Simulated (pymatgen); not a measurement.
# Simulated X-ray powder pattern of NiSi

NiSi is cubic, space group P2₁3 (No. 198). This is a computed pattern, not a measured one: kinematic X-ray intensities for X-rays of 0.4138 Å from 2° to 14°, with B factors of 0.8 to 1.4 Å² and neutral spherical atoms. Lines under 0.5 % of the strongest are left out.

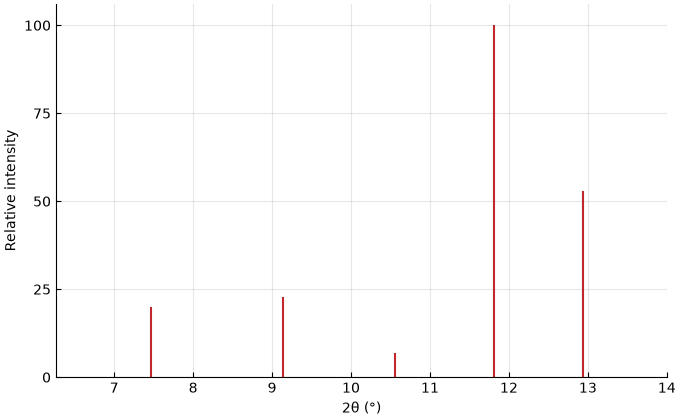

## Questions

1. Where would the line at 12.94° stand with Mo Kα radiation (0.71073 Å)?
2. What d belongs to the highest line, at 2θ = 11.81°?
3. The line at 12.94° is (211). How long is the edge of the cubic cell?

## Answers

1. The spacing stays at 1.836 Å, so sin θ = 0.71073 / (2 × 1.836) = 0.1936 and 2θ = 22.3°.
2. d = λ / (2 sin θ) = 0.4138 / (2 × sin 5.905°) = 2.011 Å; the planes are (210).
3. a = d√6 = 1.836 × 2.449 = 4.50 Å.

Run time: 2.4 s on 1 thread of Arm Neoverse N1, shared host (pymatgen, X-ray powder pattern, SiNi).
